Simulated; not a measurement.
## Run report: SrEuTiNbO₆, single-point calculation (part 1 of 4)

The run: single-point calculation of SrEuTiNbO₆ (20 atoms in the cell). Method and program: DFT PBE+U, scalar-relativistic, plane waves, PAW, Ueff = 6 eV on Eu f; Ueff = 5 eV on Ti d, spin-polarised.

The structure derives from a Materials Project entry. It belongs to a series of runs on one base structure; here: the perfect crystal in a cell of 20 atoms. Figures and captions count atoms from 1; the log counts them from 0 in places.

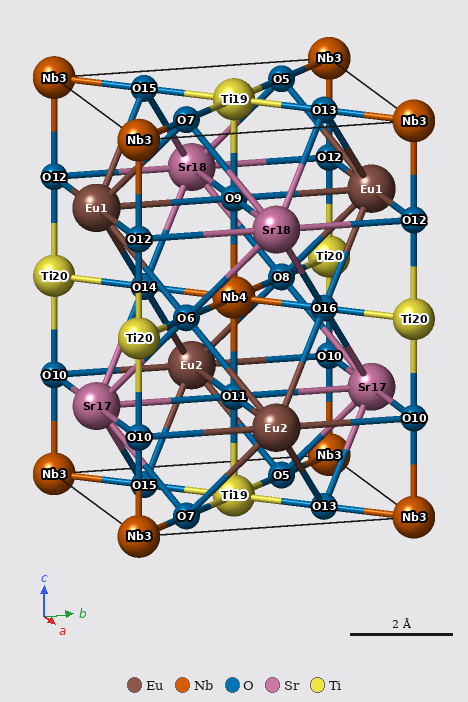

**Figure 1.** The structure (ball-and-stick view of the cell of the calculation, seen slightly off an axis; atoms are numbered from 1 in the order of the input). An atom can appear more than once, as a periodic image.

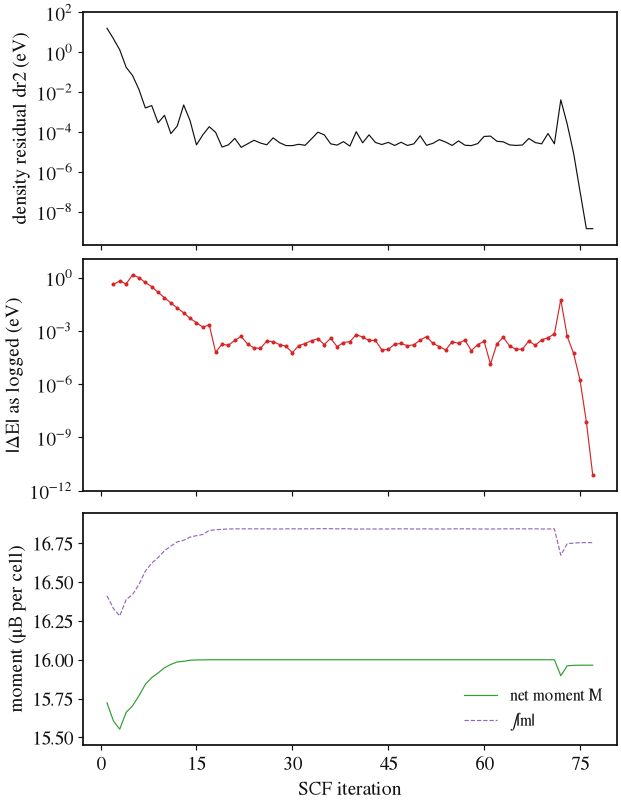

**Figure 2.** Convergence of the self-consistent field: density residual dr2, size of the energy change and magnetic moment against the SCF iteration. The residual lingers near 3 × 10⁻⁵ from about step 41 to 69 before it falls again. The net moment goes from 15.7 to 16.0 μB per cell.

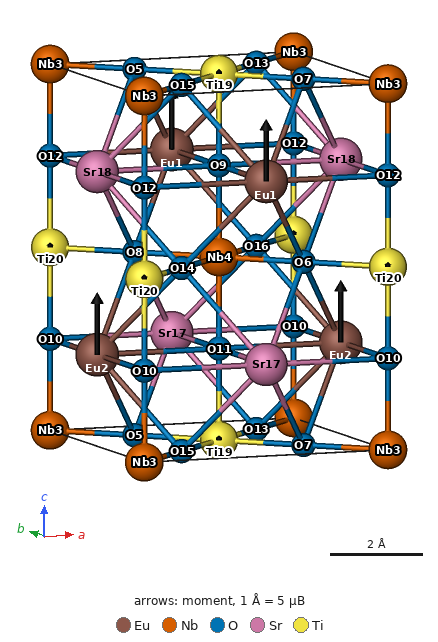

**Figure 3.** Magnetic moments of the sites as black arrows (ball-and-stick view of the cell of the calculation, seen slightly off an axis; atoms are numbered from 1 in the order of the input); small moments hardly show. The run is collinear, so the axis drawn is arbitrary. Site moments: Eu1, Eu2 (6.86 μB); Ti19, Ti20 (0.53 μB); Nb3, Nb4 (0.16 μB). They are counted near the atoms and needn't add up to the moment of the cell.

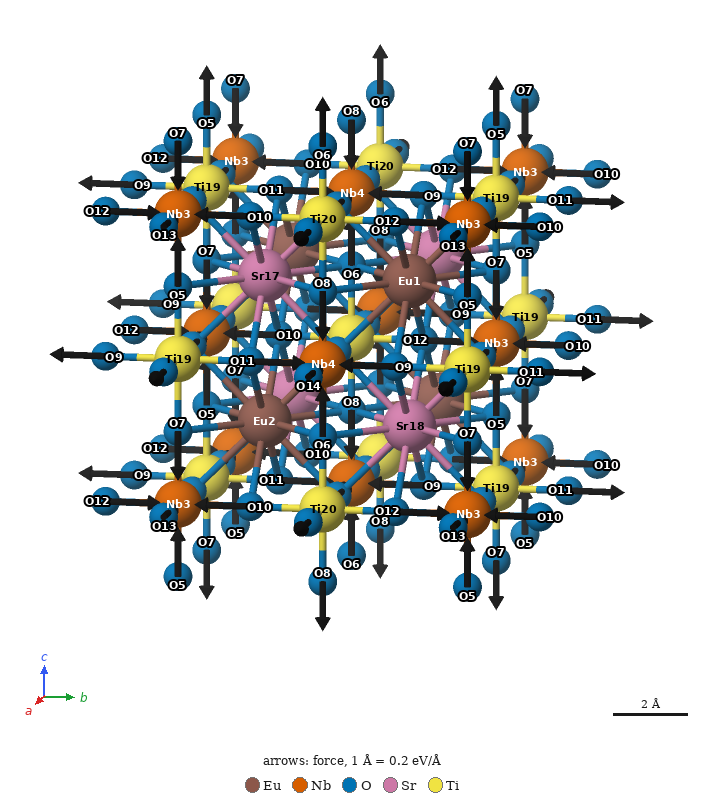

**Figure 4.** Forces on the atoms as black arrows (ball-and-stick view of the cell 2 times as large as that of the calculation, set on its symmetry axes, seen slightly off an axis; bonded neighbours outside the cell are drawn too; atoms are numbered from 1 in the order of the input). The largest act on O9, O10, O11, O12 (0.31 eV/Å); O5, O6, O7, O8, O13, O14 and 2 more (0.28 eV/Å). The geometry is not a stationary point of this energy.

The input that produced these results follows, with the program's output.

The input
```yaml
crystal:
  lattice:
    - [4.0174202933, 0.0, -4.0174202933]
    - [-4.0174202933, 0.0, -4.0174202933]
    - [0.0, 8.0348405867, 0.0]
  atoms:
    - { symbol: Eu, position: [0.5, 0.0, 0.75], spin: 7.55 }
    - { symbol: Eu, position: [0.0, 0.5, 0.25], spin: 7.55 }
    - { symbol: Nb, position: [0.0, 0.0, 0.0], spin: 0.22 }
    - { symbol: Nb, position: [0.5, 0.5, 0.5], spin: 0.22 }
    - { symbol: O, position: [0.2500061763, 0.7499938237, 0.0] }
    - { symbol: O, position: [0.7500061763, 0.2499938237, 0.5] }
    - { symbol: O, position: [0.7499938237, 0.2500061763, 0.0] }
    - { symbol: O, position: [0.2499938237, 0.7500061763, 0.5] }
    - { symbol: O, position: [0.5, 0.5, 0.7500061763] }
    - { symbol: O, position: [1.0, 0.0, 0.2500061763] }
    - { symbol: O, position: [0.5, 0.5, 0.2499938237] }
    - { symbol: O, position: [1.0, 0.0, 0.7499938237] }
    - { symbol: O, position: [0.7499938237, 0.7499938237, 0.0] }
    - { symbol: O, position: [0.2499938237, 0.2499938237, 0.5] }
    - { symbol: O, position: [0.2500061763, 0.2500061763, 0.0] }
    - { symbol: O, position: [0.7500061763, 0.7500061763, 0.5] }
    - { symbol: Sr, position: [0.5, 0.0, 0.25] }
    - { symbol: Sr, position: [0.0, 0.5, 0.75] }
    - { symbol: Ti, position: [0.5, 0.5, 0.0], spin: 0.52 }
    - { symbol: Ti, position: [0.0, 0.0, 0.5], spin: 0.52 }
basis:
  ecutwfc: 420
  xc_grid: 2
kpoints:
  mp_grid: { grid: [4, 4, 3], shift: [0.0, 0.0, 0.0] }
hamiltonian:
  xc: pbe
  hubbard:
    sites:
      - { species: Eu, l: f, u_eff: 6.0 }
      - { species: Ti, l: d, u_eff: 5.0 }
scf:
  occupations: { method: gaussian, width: 0.05 }
  lower_state_search: "off"
output:
  forces: true
  stress: true
  eigenvalues: true
  populations: true
  hubbard: { sites: [{ species: Eu, l: f }] }
magnetization:
  spin_polarized: true
```

Run as:
```bash
dft run input.yaml --threads 8 --pin off --max-ram 14336MiB --backend cpu --events-out ev --progress --plain --runs-dir out
```

The program's output
```
Eu: projections on atomic orbitals take those of the free atom [Kr 4d10] 4f7 5s2 5p6 5d0 6s2, of charge +0.00 (hamiltonian.pseudopotentials.projection_atoms); the dataset's partial waves leave at most 1.0e-3 of an orbital's norm unspanned inside its sphere
Nb: projections on atomic orbitals take those of the free atom [Ar 3d10] 4s2 4p6 4d4 5s1, of charge +0.00 (hamiltonian.pseudopotentials.projection_atoms); the dataset's partial waves leave at most 4.9e-6 of an orbital's norm unspanned inside its sphere
O: projections on atomic orbitals take those of the free atom [He] 2s2 2p4, of charge +0.00 (hamiltonian.pseudopotentials.projection_atoms); the dataset's partial waves leave at most 1.9e-8 of an orbital's norm unspanned inside its sphere
Sr: projections on atomic orbitals take those of the free atom [Ar 3d10] 4s2 4p6 5s2, of charge +0.00 (hamiltonian.pseudopotentials.projection_atoms); the dataset's partial waves leave at most 2.8e-6 of an orbital's norm unspanned inside its sphere
Ti: projections on atomic orbitals take those of the free atom [Ne] 3s2 3p6 3d2 4s2, of charge +0.00 (hamiltonian.pseudopotentials.projection_atoms); the dataset's partial waves leave at most 4.1e-7 of an orbital's norm unspanned inside its sphere
Engine: dft, aarch64-unknown-linux-gnu
Pseudopotentials: kind: paw
Pseudopotential: Eu, paw, valence charge 17, recommended cutoff 420 eV (normal), Eu.paw
Pseudopotential: Nb, paw, valence charge 13, recommended cutoff 420 eV (normal), Nb.paw
Pseudopotential: O, paw, valence charge 6, recommended cutoff 420 eV (normal), O.paw
Pseudopotential: Sr, paw, valence charge 10, recommended cutoff 420 eV (normal), Sr.paw
Pseudopotential: Ti, paw, valence charge 12, recommended cutoff 420 eV (normal), Ti.paw
Functional definition: PBE
  parameter kappa = 0.804
  parameter beta = 0.06672455060314922
  exchange = pbe_x(kappa = kappa, mu = beta*pi^2/3)
  correlation = pbe_c(beta = beta)
Crystal: 20 atoms, lattice volume = 259.359 Å³
Basis set: ecut = 420 eV, 5135 PW (Γ), exchange–correlation on 80×80×108 points (8 copies of the dense FFT grid, shifted against one another)
Bands: 117, of which v1, the nominal top of the filled ones, is band 88 counted from 1 (87 counted from 0)
Symmetry: 16 space group operations
Space group: F-43m (ITA 216), of the structure as read, at distance tolerance 6.4e-5 Å
Magnetic group: BNS 216.74 (UNI 1576), of the structure as read, at distance tolerance 6.4e-5 Å
k-points: 12 of 48 (time reversal used)
Non-local potential: Eu, projectors of the file, l = 0: 3, l = 1: 2, l = 2: 2, l = 3: 3
Non-local potential: Nb, projectors of the file, l = 0: 3, l = 1: 2, l = 2: 2, l = 3: 1
Non-local potential: O, projectors of the file, l = 0: 2, l = 1: 2, l = 2: 1
Non-local potential: Sr, projectors of the file, l = 0: 3, l = 1: 2, l = 2: 2
Non-local potential: Ti, projectors of the file, l = 0: 3, l = 1: 2, l = 2: 3, l = 3: 1
PAW form: soft (Blöchl's): semilocal exchange-correlation on the pseudo side does not see the compensation charge
PAW one-centre angular grid: Eu, 590 points (default); XC on 64 Gauss nodes
PAW one-centre angular grid: Nb, 590 points (default); XC on 64 Gauss nodes
PAW one-centre angular grid: O, 110 points (default); XC on 64 Gauss nodes
PAW one-centre angular grid: Sr, 110 points (default); XC on 64 Gauss nodes
PAW one-centre angular grid: Ti, 590 points (default); XC on 64 Gauss nodes
Initial density: superposition of atomic densities (chi_scale 0.1, normalization cell, long waves kept (reshape's long-wave potential 0.01 eV rms))
Starting moments: Σ|m| = 16.58 μB on 6 of 20 sites
Initial wavefunctions: pseudopotential atomic-orbital guess
Functional: x = pbe(κ = 0.804, μ = 0.2195149727645171), c = pbe(β = 0.06672455060314922)
```

The PBE+U single point behind this (20 atoms in its input) needed 4.6 min on 8 threads of Arm Neoverse N1, with a peak memory of 2.7 GiB. The host was shared, and the program was a development build.
